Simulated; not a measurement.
# Angle-resolved view of monolayer ZrBr

Aim: the bands that angle-resolved photoemission would see on monolayer ZrBr, and the vacuum level.

Calculated with an electronic-structure code; DFT, r2SCAN, plane-wave PAW, default files, scalar-relativistic, in the first sound run; inputs show where later runs differ.

**1. The structure**

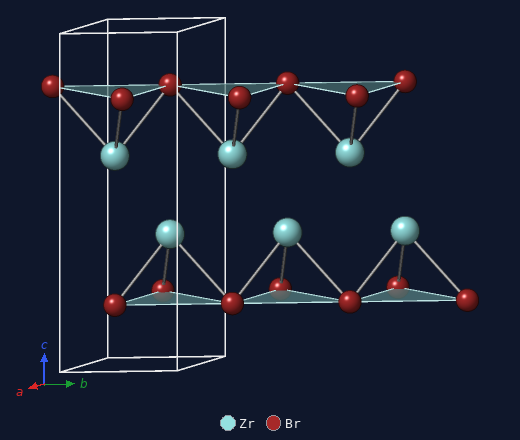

Start, viewed slightly off an axis; zirconium light teal, bromine red. 1×3×1 cells are drawn. Some periodic images of atoms are drawn too.

**2. The crystal that the slab is cut from**

The crystal itself, as given and without relaxation, is the reference for what the surface changes.

input.yaml

```yaml
crystal:
  lattice:
    - [3.4543871541, 0.0, 0.0]
    - [-1.7271935771, 2.99158703, 0.0]
    - [0.0, 0.0, 9.98886383]
  atoms:
    - { symbol: Zr, position: [0.3333333333, 0.6666666667, 0.3765173] }
    - { symbol: Zr, position: [0.6666666667, 0.3333333333, 0.6234827] }
    - { symbol: Br, position: [0.3333333333, 0.6666666667, 0.81741851] }
    - { symbol: Br, position: [0.6666666667, 0.3333333333, 0.18258149] }
kpoints:
  mp_grid: { grid: [12, 12, 4] }
scf:
  occupations: { method: fermi_dirac, width: 0.05 }
  n_extra_bands: 12
hamiltonian:
  xc: r2scan
  pseudopotentials: { kind: paw }
output:
  forces: true
  stress: true
  efg: { contact_densities: true }
  dos:
    projected: true
    de: 0.05
    e_range: [-30, 12]
    nscf_kmesh: { grid: [18, 18, 6] }
```

The run is started by

```console
> dft run input.yaml --threads 2 --pin off --max-ram 4096MiB --backend cpu --events-out ev --progress --plain --runs-dir out
```

Numbers of over 12 decimals in the logs are rounded to 6 here.

Log:

```text
scf.n_extra_bands = 12 over 19 filled bands (N_el = 38.0): the run solves 31 bands
Zr: output.efg is read without spin–orbit coupling, which moves field gradients at and beside such atoms by some per cent and up to a factor of two; PAW files take it under magnetization.noncollinear and magnetization.spin_orbit
Engine: dft, aarch64-unknown-linux-gnu
Pseudopotentials: kind: paw
Pseudopotential: Zr, paw, valence charge 12, recommended cutoff 500 eV (meta_gga), Zr.paw
Pseudopotential: Br, paw, valence charge 7, recommended cutoff 500 eV (meta_gga), Br.paw
Functional definition: r2SCAN
  parameter k0 = 0.174
  parameter k1 = 0.065
  parameter a1 = 4.9479
  exchange = r2scan_x(k0 = k0, k1 = k1, a1 = a1)
  correlation = r2scan_c
Crystal: 4 atoms, lattice volume = 103.226 Å³
Basis set: ecut = 500 eV, 2605 PW (Γ), exchange–correlation on 108×108×300 points (64 copies of the dense FFT grid, shifted against one another)
Bands: 31, of which v1, the nominal top of the filled ones, is band 19 counted from 1 (18 counted from 0)
Symmetry: 12 space group operations
Space group: P-3m1 (ITA 164), of the structure as read, at distance tolerance 4.7e-5 Å
k-points: 69 of 576
Non-local potential: Zr, projectors of the file, l = 0: 3, l = 1: 2, l = 2: 2, l = 3: 2
Non-local potential: Br, projectors of the file, l = 0: 2, l = 1: 2, l = 2: 2
PAW form: soft (Blöchl's): semilocal exchange-correlation on the pseudo side does not see the compensation charge
PAW frozen core: Zr, regenerated for the run's functional (the file was generated under x = pbe(κ = 0.804, μ = 0.219515), c = pbe(β = 0.066725))
PAW frozen core: Br, regenerated for the run's functional (the file was generated under x = pbe(κ = 0.804, μ = 0.219515), c = pbe(β = 0.066725))
PAW one-centre angular grid: Zr, 590 points (default); XC on 160 Gauss nodes
PAW one-centre angular grid: Br, 302 points (default); XC on 160 Gauss nodes
Initial density: superposition of atomic densities (neutral atoms: chi_scale 0, normalization atom), corrected by the library's trained network
Initial wavefunctions: pseudopotential atomic-orbital guess
Functional: x = r2scan, c = r2scan; τ floored in thin density (d = 2e-4 eV/Å³)
SCF iter   1: F=—  HF=-13980.089780 eV  |F-HF|=—  |Δ(HF+E_count)|=         —  Δρ=7.74e-3  dr2=2.16e-1  dr2_τ=2.40e-2  ethr=1.77e-3  ⟨swp⟩=6.0  Hψ=10534  notcnv=0  defer=88
preconditioner: auto → LDOS  [metal: Δε(μ)=0.005 eV  Ē_g=8.076 eV  σ=0.050 eV  W_gap=0.02  n_scr=24 (ndim 8)  ℏωp=15.5 eV  f_vac=0.055  D(μ)=2.74/eV (n_scr^D=12)  β→1.0]
SCF iter   2: F=—  HF=-13980.165712 eV  |F-HF|=—  |Δ(HF+E_count)|=   7.59e-2  Δρ=6.16e-3  dr2=1.50e-1  dr2_τ=6.60e-3  ethr=5.69e-4  ⟨swp⟩=2.8  Hψ=3975  notcnv=0  defer=254
SCF iter   3: F=—  HF=-13980.142226 eV  |F-HF|=—  |Δ(HF+E_count)|=   2.35e-2  Δρ=1.74e-3  dr2=1.21e-2  dr2_τ=1.48e-4  ethr=3.96e-4  ⟨swp⟩=2.1  Hψ=3092  notcnv=0  defer=254
SCF iter   4: F=—  HF=-13980.140901 eV  |F-HF|=—  |Δ(HF+E_count)|=   1.32e-3  Δρ=5.62e-4  dr2=3.70e-4  dr2_τ=1.85e-5  ethr=3.17e-5  ⟨swp⟩=2.1  Hψ=3034  notcnv=0  defer=253
SCF iter   5: F=—  HF=-13980.141175 eV  |F-HF|=—  |Δ(HF+E_count)|=   2.74e-4  Δρ=1.73e-4  dr2=5.22e-5  dr2_τ=1.46e-6  ethr=9.75e-7  ⟨swp⟩=2.6  Hψ=3234  notcnv=0  defer=253
SCF iter   6: F=—  HF=-13980.141214 eV  |F-HF|=—  |Δ(HF+E_count)|=   3.85e-5  Δρ=5.61e-5  dr2=3.46e-6  dr2_τ=2.68e-7  ethr=1.37e-7  ⟨swp⟩=2.0  Hψ=2593  notcnv=0  defer=253
SCF iter   7: F=—  HF=-13980.141215 eV  |F-HF|=—  |Δ(HF+E_count)|=   1.49e-6  Δρ=1.91e-5  dr2=4.81e-7  dr2_τ=2.44e-8  ethr=9.11e-9  ⟨swp⟩=2.0  Hψ=3092  notcnv=0  defer=253
SCF iter   8: F=-13980.141215 eV  HF=-13980.141216 eV  |F-HF|=3.03e-8  |Δ(HF+E_count)|=   3.88e-7  Δρ=6.68e-6  dr2=6.78e-8  dr2_τ=3.29e-9  ethr=2.63e-10  ⟨swp⟩=11.6  Hψ=11097  notcnv=0
SCF 1 converged in 8 iterations: F = -13980.141215 eV  dr2 = 6.78e-8
  greatest PAW one-centre occupation: 0.989 electrons in one spin orbital (limit 2), on the Zr atom at site 1 (counted from 0), in its partial waves of l = 0
NSCF: frozen V_eff on 202 k-points
SCF converged after 8 iterations
Free energy (F): -13980.141215 eV
Harris-Foulkes:  -13980.141216 eV  (|F-HF|=3.03e-8)
Internal energy: -13980.120189 eV  (E = F + TS)
E sigma→0 (E₀):  -13980.130702 eV
Entropy (-TS):   -0.021027 eV (-5.257 meV/atom)
Fermi energy:    9.501175 eV
--- Per-component energies (eV) ---
  E_band       = -321.349231
  E_kinetic    = 931.548877
  E_local      = -2747.626281  (includes V_loc(G=0)·N_el)
  E_nonlocal   = 299.307794
  E_hartree    = 996.274898
  E_xc         = -812.722174
  E_vxc        = -649.908075  (∫ρ·V_xc dr)
  E_paw        = -10482.240389  (= ΣΔE_a)
  E_vpaw       = -182.939557  (= ΣTr[D̂ρ^β])
  E_aug_tail   = 0.000016  (compensation charges beyond the density's cutoff)
  E_vtau       = 35.724979  (kinetic-family band-sum trace: ∫τ·v_τ [+ j·A + Jᵃ·Aᵃ] dr)
  E_ewald      = -2164.017058
  E_core_change = -0.645871  (= ΣΔE_core)
  E_smearing   = -0.021027  (= −TS)
  E_closure    = 0.000000  (closes the sum)
  Σ components = -13980.141215   (vs F -13980.141215, Δ=0.00e0)
--- Forces (eV/Å), atoms counted from 1 ---
  atom   1  Zr     0.00000000     0.00000000    -0.02359907
  atom   2  Zr    -0.00000000     0.00000000     0.02359907
  atom   3  Br     0.00000000    -0.00000000     0.00175562
  atom   4  Br    -0.00000000     0.00000000    -0.00175562
  max |Σ_I F_I| component: 4.63e-18 eV/Å
--- Stress (GPa, compression-positive) ---
        0.000701      -0.000000       0.000000
       -0.000000       0.000701      -0.000000
        0.000000      -0.000000      -0.015034
  P = ⅓ Tr σ = -0.0045 GPa (-0.045 kbar)
--- PAW observables at the nuclei: V_zz in 10²¹ V/m², potentials from the cell's mean, atoms counted from 1 ---
  atom   1  Zr V_zz =    -4.668921   η = 0.0000   by run symmetry: allowed
            electrostatic potential = -5922.569653 V   contact ρ = 490161.915107 e/Å³
  atom   2  Zr V_zz =    -4.668921   η = 0.0000   by run symmetry: allowed
            electrostatic potential = -5922.569653 V   contact ρ = 490161.915107 e/Å³
  atom   3  Br V_zz =    +6.234628   η = 0.0000   by run symmetry: allowed
            electrostatic potential = -4910.163933 V   contact ρ = 293000.943974 e/Å³
  atom   4  Br V_zz =    +6.234628   η = 0.0000   by run symmetry: allowed
            electrostatic potential = -4910.163933 V   contact ρ = 293000.943974 e/Å³
--- Band table (eV; the first three rows and the last of 69) ---
  k-point 0: bands = [... 15 lower, 6.3627, 6.6961, 7.9888, 10.0981, 10.0981, 10.3327, 10.5142, 10.5142, ... 8 higher]
  k-point 1: bands = [... 15 lower, 6.3814, 6.8969, 7.8549, 10.0995, 10.0995, 10.3504, 10.5062, 10.5062, ... 8 higher]
  k-point 2: bands = [... 15 lower, 6.3936, 7.1784, 7.6347, 10.1010, 10.1010, 10.3685, 10.4983, 10.4983, ... 8 higher]
  k-point 68: bands = [... 15 lower, 4.4783, 7.9338, 8.5969, 8.5969, 10.3999, 10.4633, 12.5493, 12.7492, ... 8 higher]
```

Run time: 39 s. Hardware: 2 threads of Arm Neoverse V1, shared host; peak memory 0.77 GiB.

Reading the cycles: dr2 is the Hartree energy of the density residual (eV), the measure of convergence; HF is the Harris–Foulkes estimate of the energy, which meets the free energy F at convergence.

Numbers from this step:

```
free energy                                    : -13980.1412 eV
energy at zero smearing                        : -13980.1307 eV
smearing term TS                               : 0.02103 eV
Fermi energy                                   : 9.501 eV
symmetry operations                            : 12
pressure                                       : -0.004544 GPa
zero of energy                                 : Fermi level
share of occupied states in no projected shell : 0.0078 of the occupied states in the window
DOS at the Fermi level                         : 3.392 states/eV/cell
```

Simulated valence spectra by photon energy, shown to 13 eV, since a deeper line would dwarf them at some energies; the 100 % can be that line's tail at the edge; this run's widths, added to any smearing of the DOS itself: Gaussian 0.15 eV, Lorentzian 0.05 eV plus 0.08 an eV of depth. The intensity by binding energy, zero at the Fermi level; values in % of the maximum within 13 eV:

| binding energy (eV) | 60 eV | 1486.7 eV | 5414.7 eV | 8047.8 eV |
| --- | --- | --- | --- | --- |
| -1 | 1.24 | 1.33 | 1.36 | 1.43 |
| 0 | 25.1 | 13.8 | 6.86 | 6.25 |
| 1 | 96.3 | 53.6 | 25.7 | 22.8 |
| 2 | 32.9 | 25.8 | 24.2 | 27.2 |
| 3 | 8.65 | 15.7 | 15.2 | 15.1 |
| 4 | 29.9 | 63.0 | 60.1 | 58.1 |
| 5 | 43.3 | 88.8 | 88.2 | 87.9 |
| 6 | 30.1 | 63.6 | 64.4 | 64.6 |
| 7 | 9.92 | 20.7 | 21.0 | 21.0 |
| 8 | 2.69 | 4.88 | 5.49 | 5.82 |
| 9 | 1.85 | 2.97 | 3.75 | 4.18 |
| 10 | 1.70 | 2.49 | 3.49 | 4.06 |
| 11 | 1.81 | 2.47 | 3.80 | 4.57 |
| 12 | 2.11 | 2.78 | 4.61 | 5.71 |

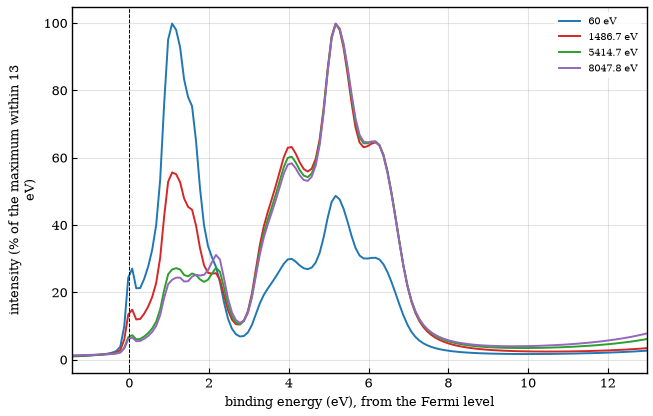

Intensity against binding energy.

The spectra weight each projected shell by its atomic cross section (Dirac–Hartree–Slater) and angular factor, for linear light with the analyser at 0° from the polarisation. Broadening, on top of any smearing of the DOS itself: a Gaussian of 0.15 eV and a Lorentzian of 0.05 eV plus 0.08 times the binding energy (full widths), Fermi edge at 300 K. Curves are cut 10 eV under the photon energy, above any shell that the free atom's threshold puts out of reach, or at the lower edge of the window: 30 eV at 60 eV, 30 eV at 1486.7 eV, 30 eV at 5414.7 eV and 30 eV at 8047.8 eV. Dipole terms alone, which is rough above 3 keV; no background, satellites or final-state effects.

Share of each shell in the spectrum's area (%), by photon energy:

| shell | 60 eV | 1486.7 eV | 5414.7 eV | 8047.8 eV |
| --- | --- | --- | --- | --- |
| Zr 5s | 1.5 | 0.9 | 1.8 | 2.3 |
| Zr 4p | 57.1 | 56.3 | 54.6 | 50.8 |
| Zr 4d | 18.8 | 7.0 | 1.7 | 1.0 |
| Br 4s | 13.1 | 12.9 | 24.2 | 30.4 |
| Br 4p | 9.4 | 22.7 | 17.7 | 15.4 |

Cross sections used, in Mb an electron:

| shell | 60 eV | 1486.7 eV | 5414.7 eV | 8047.8 eV |
| --- | --- | --- | --- | --- |
| Zr 5s | 0.028 | 2.2e-4 | 1.8e-5 | 7.7e-6 |
| Zr 4p | 0.21 | 0.0024 | 1.1e-4 | 3.5e-5 |
| Zr 4d | 0.081 | 5.6e-4 | 6.9e-6 | 1.5e-6 |
| Br 4s | 0.093 | 0.0013 | 9.5e-5 | 3.9e-5 |
| Br 4p | 0.057 | 8.7e-4 | 3.2e-5 | 9.9e-6 |

At the Fermi level the DOS is 3.39 states/eV a cell, and on the broadened curves Zr 4d holds 90 % of the total there.

**3. Relaxation**

System of this step: ZrBr. The cell holds 4 atoms: 2 Br and 2 Zr. Cell: a = 3.454 Å, b = 3.454 Å, c = 21.341 Å, α = 90.0°, β = 90.0°, γ = 120.0°. It derives from ZrBr. How the cell was made: sheets cut from a layered crystal; 1 sheet. Regions: L1, 1 atom (1 Br); L2, 1 atom (1 Zr); L3, 1 atom (1 Zr); rest, 1 atom (1 Br). Vacuum lies along c.

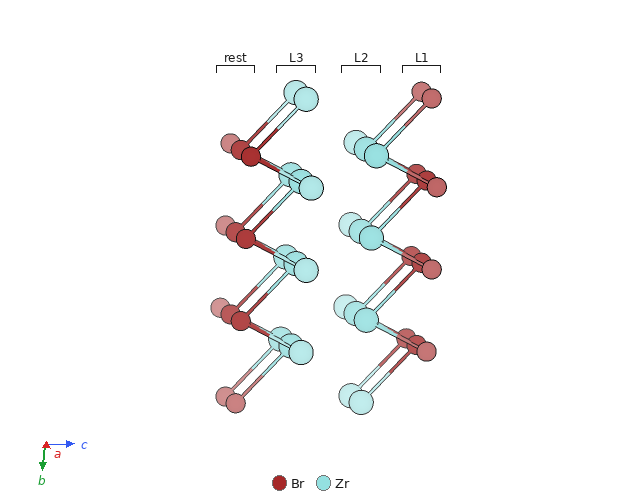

The cell of this step (bromine red, zirconium light teal). 2×3×1 cells are drawn. Some periodic images of atoms are drawn too.

The cut or typed positions aren't at rest, and spectra shift with geometry, so the relaxation comes first. A dispersion term is on.

input.yaml

```yaml
crystal:
  lattice:
    - [3.454387154, 0.0, 0.0]
    - [-1.727193577, 2.99158703, 0.0]
    - [0.0, 0.0, 21.341300547]
  atoms:
    - { symbol: Br, position: [0.333333333, 0.666666667, 0.648568747] }
    - { symbol: Zr, position: [0.666666667, 0.333333333, 0.557796472] }
    - { symbol: Zr, position: [0.333333333, 0.666666667, 0.442203528] }
    - { symbol: Br, position: [0.666666667, 0.333333333, 0.351431253] }
kpoints:
  mp_grid: { grid: [12, 12, 1] }
scf:
  occupations: { method: fermi_dirac, width: 0.05 }
  n_extra_bands: 8
hamiltonian:
  xc: r2scan
  pseudopotentials: { kind: paw }
  dispersion: d3bj
output:
  forces: true
  write_potential: true
  volumetric_format: []
relax:
  f_tol: 0.03
  max_steps: 45
```

Log:

```text
Warning: the engine holds no damping parameters fitted to this dispersion correction and functional, so the run takes those fitted to r2scan beside the three-body term, which d3bj leaves out (hamiltonian.dispersion, under Limitations)
[...]
Crystal: 4 atoms, lattice volume = 220.543 Å³
Basis set: ecut = 500 eV, 5657 PW (Γ), exchange–correlation on 108×108×640 points (64 copies of the dense FFT grid, shifted against one another)
Bands: 27, of which v1, the nominal top of the filled ones, is band 19 counted from 1 (18 counted from 0)
Symmetry: 12 space group operations
[...]
k-points: 19 of 144
[...]
SCF iter   1: F=—  HF=-13980.617760 eV  |F-HF|=—  |Δ(HF+E_count)|=         —  Δρ=5.56e-3  dr2=3.04e-1  dr2_τ=2.43e-2  ethr=1.77e-3  ⟨swp⟩=7.7  Hψ=2896  notcnv=0  defer=8
[...]
SCF iter   6: F=-13980.654609 eV  HF=-13980.654608 eV  |F-HF|=1.21e-6  |Δ(HF+E_count)|=   3.56e-5  Δρ=4.26e-5  dr2=4.14e-6  dr2_τ=3.92e-7  ethr=5.92e-8  ⟨swp⟩=13.0  Hψ=4942  notcnv=0
SCF 1 converged in 6 iterations: F = -13980.654609 eV  dr2 = 4.14e-6
[...]
relax step   1: F+E_penalty+E_count = -13980.65460877 eV  Δ(F+E_penalty+E_count) = +0.000e0 eV  max|allowed force component| = 4.384e-2 eV/Å  Δτ_max = 0.0000 Å  (6 SCF iters, dr2 threshold 2.25e-5 eV, accepted)
[...]
iter 1 solved again at ethr=2.00e-5 eV; its pass at ethr=3.10e-3 eV (dr2=7.59e-3 eV) is discarded
[...]
SCF iter   7: F=-13980.647720 eV  HF=-13980.647720 eV  |F-HF|=4.43e-9  |Δ(HF+E_count)|=   1.97e-7  Δρ=3.37e-6  dr2=2.71e-8  dr2_τ=2.95e-9  ethr=2.63e-10  ⟨swp⟩=11.0  Hψ=3632  notcnv=0
SCF 2 converged in 7 iterations: F = -13980.647720 eV  dr2 = 2.71e-8
relax step   2: F+E_penalty+E_count = -13980.64772029 eV  Δ(F+E_penalty+E_count) = +6.888e-3 eV  max|allowed force component| = 2.301e-1 eV/Å  Δτ_max = 0.0361 Å  (7 SCF iters, rejected (line search))
SCF iter   1: F=—  HF=-13980.626838 eV  |F-HF|=—  |Δ(HF+E_count)|=         —  Δρ=1.20e-3  dr2=5.30e-3  dr2_τ=6.70e-2  ethr=1.40e-4  ⟨swp⟩=4.4  Hψ=1582  notcnv=0  defer=23
[...]
SCF iter   7: F=-13980.654926 eV  HF=-13980.654926 eV  |F-HF|=1.32e-8  |Δ(HF+E_count)|=   1.43e-7  Δρ=3.22e-6  dr2=2.14e-8  dr2_τ=2.35e-9  ethr=2.63e-10  ⟨swp⟩=9.1  Hψ=3846  notcnv=0
SCF 3 converged in 7 iterations: F = -13980.654926 eV  dr2 = 2.14e-8
relax step   3: F+E_penalty+E_count = -13980.65492641 eV  Δ(F+E_penalty+E_count) = -3.176e-4 eV  max|allowed force component| = 8.378e-3 eV/Å  Δτ_max = 0.0071 Å  (7 SCF iters, accepted)
NSCF: frozen V_eff on 19 k-points
the band table was solved once a step of the walk had ended and its energy, with any forces and stress, was formed, with the checks that follow a solve (3103 applications of the Hamiltonian). They found nothing against the state; the energy, forces and stress were not computed again (output.eigenvalues in the input reference)
[...]
SCF iter   2: F=-13980.654926 eV  HF=-13980.654926 eV  |F-HF|=4.06e-9  |Δ(HF+E_count)|=   1.97e-8  Δρ=1.73e-6  dr2=1.19e-8  dr2_τ=6.83e-10  ethr=5.63e-11  ⟨swp⟩=10.0  Hψ=3332  notcnv=0
SCF 4 converged in 2 iterations: F = -13980.654926 eV  dr2 = 1.19e-8
[...]
WARN: The output density's exchange-correlation potential varies sharply where the density is thin. Do not read a vacuum level from v_tot or v_xc, or from such a field of the output density. On a cell that repeats whose density bears no net charge and no dipole along the vacuum's axis use v_es (v_loc + v_h of the components); under efield.dipole_correction with no amplitude use v_es + v_field, which holds any externa [...]
SCF converged after 2 iterations
Free energy (F): -13980.654926 eV
[...]
Internal energy: -13980.633926 eV  (E = F + TS)
E sigma→0 (E₀):  -13980.644426 eV
Entropy (-TS):   -0.021000 eV (-5.250 meV/atom)
Fermi energy:    2.253415 eV
[...]
--- Forces (eV/Å), atoms counted from 1 ---
  atom   1  Br     0.00000000     0.00000000    -0.00580501
  atom   2  Zr     0.00000000     0.00000000     0.00823369
  atom   3  Zr    -0.00000000    -0.00000000    -0.00823369
  atom   4  Br    -0.00000000    -0.00000000     0.00580501
  max |Σ_I F_I| component: 9.25e-18 eV/Å
--- Band table (eV; the first three rows and the last of 19) ---
  k-point 0: bands = [... 15 lower, -0.8852, -0.3255, 0.5466, 2.8432, 2.8432, 3.1122, 3.2594, 3.2594, ... 4 higher]
  k-point 1: bands = [... 15 lower, -0.9503, -0.1860, 0.6312, 2.6714, 2.8319, 2.8795, 3.3916, 3.4417, ... 4 higher]
  k-point 2: bands = [... 15 lower, -1.1272, -0.0753, 0.8474, 2.2752, 2.4319, 3.0349, 3.6718, 3.7548, ... 4 higher]
  k-point 18: bands = [... 15 lower, -2.8056, 0.6778, 1.3650, 1.3650, 3.1465, 3.1990, 5.5009, 5.5136, ... 4 higher]
--- Relaxed structure (3 steps of the walk, 2 accepted, 0 SCFs on fresh bases) ---
  F+E_penalty+E_count = -13980.65492641 eV   max|allowed force component| = 8.378e-3 eV/Å
  atoms:
    - { symbol: Br, position: [0.333333, 0.666667, 0.648236] }
    - { symbol: Zr, position: [0.666667, 0.333333, 0.557661] }
    - { symbol: Zr, position: [0.333333, 0.666667, 0.442339] }
    - { symbol: Br, position: [0.666667, 0.333333, 0.351764] }
```

Wall time 33 s (2 threads); peak memory 1 GiB.

The steps of the relaxation:

| step | energy less that of the first step (eV) | largest force component (eV/Å) |
| --- | --- | --- |
| 1 | 0.0000 | 0.0438 |
| 2 | 0.0069 | 0.2301 |
| 3 | -0.0003 | 0.0084 |

Relaxation step 2 was tried and not accepted.

The run keeps the 12 symmetry operations that it works with, so distortions that break them were not tested.

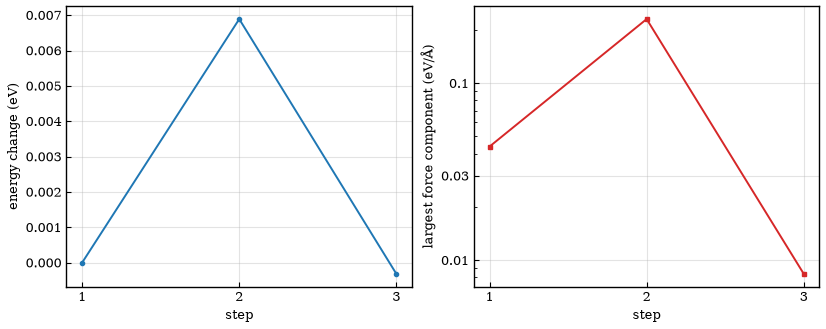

Energy and largest force along the relaxation.

Final coordinates:

```xyz
4
Lattice="3.4544 0.0000 0.0000 -1.7272 2.9916 0.0000 0.0000 0.0000 21.3413" Properties=species:S:1:pos:R:3
Br    0.0000    1.9944   13.8342
Zr    1.7272    0.9972   11.9012
Zr    0.0000    1.9944    9.4401
Br    1.7272    0.9972    7.5071
```

This step gave:

- free energy: -13980.6549 eV
- energy at zero smearing: -13980.6444 eV
- smearing term TS: 0.02100 eV
- Fermi energy: 2.253 eV
- work function, upper face: 4.134 eV
- work function, lower face: 4.134 eV

First to last step the energy falls by 0.000 eV; the largest move, 0.007 Å, is that of Br1 and 1 other atom alike.

(Part 1 of 3 ends here.)

[Logs are printed without paths, hosts, clocks, repeated set-up lines and the standing remarks that a program may print on its own settings, such as how far it seeks lower states.]

[Hosts, paths, dates, database ids (printed as entryN), source tags and the programs' standing remarks are cut or masked in the printed files.]

[Maps of the electrostatic potential energy from the program leave out the sawtooth potential of an applied field or a dipole correction, so their vacuum need not be flat; work functions include it.]
